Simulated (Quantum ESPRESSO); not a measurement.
# Valence band of square MgCl₂ monolayer at several photon energies

Square MgCl₂ monolayer, a = 3.933 Å in the plane. Calculated in Quantum ESPRESSO with the PBEsol functional (a plane-wave cutoff of 544 eV and 8 × 8 × 1 k-points). Each shell's density of states is weighted with its atomic cross section and broadened (Gaussian of 0.2 eV, Lorentzian of 0.1 eV growing by 0.03 eV per eV of depth). Atoms further below the surface count less.

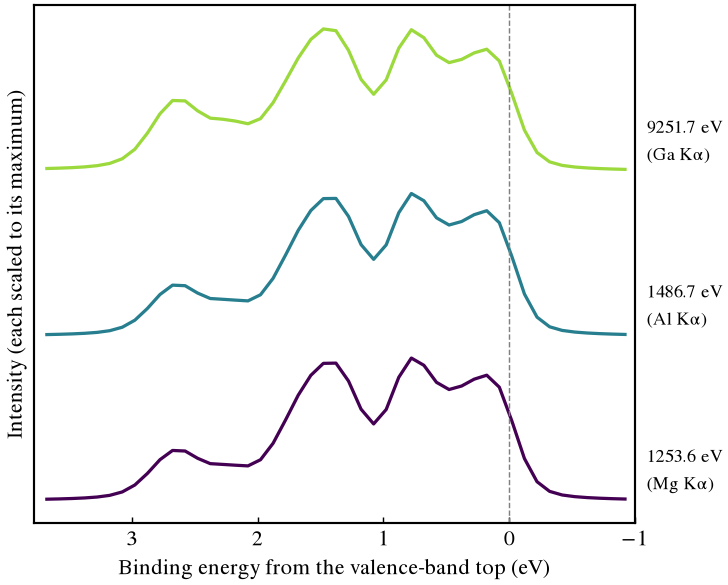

Shares of the plotted intensity:

| photon energy | Cl 3p (%) | Cl 3s (%) |
| --- | --- | --- |
| 1253.6 eV (Mg Kα) | 97 | 2 |
| 1486.7 eV (Al Kα) | 97 | 2 |
| 9251.7 eV (Ga Kα) | 87 | 9 |

Cl 3s gives 2 % of the plotted intensity at 1253.6 eV and 9 % at 9251.7 eV. Another strong line lies outside the plot: Cl 3s at 12.7 eV.

Kohn–Sham levels stand in for ionisation energies here, which is an approximation.

Measured cost of this study's runs, whether or not they are used above (PBEsol, MgCl2, 3 atoms, k-mesh 8×8×1, cutoff 544.2 eV), all on 4 MPI ranks of Intel Xeon at 2.50GHz (Skylake/Cascade Lake), shared host:

| program | run | wall time |
| --- | --- | --- |
| Quantum ESPRESSO's pw.x | SCF | 61 s |
| Quantum ESPRESSO's projwfc.x | projections | 2.8 s |

Each time is that of one step. Some steps read the files of earlier runs, which need not all be listed here.

[This study's Quantum ESPRESSO runs used version 7.5.]
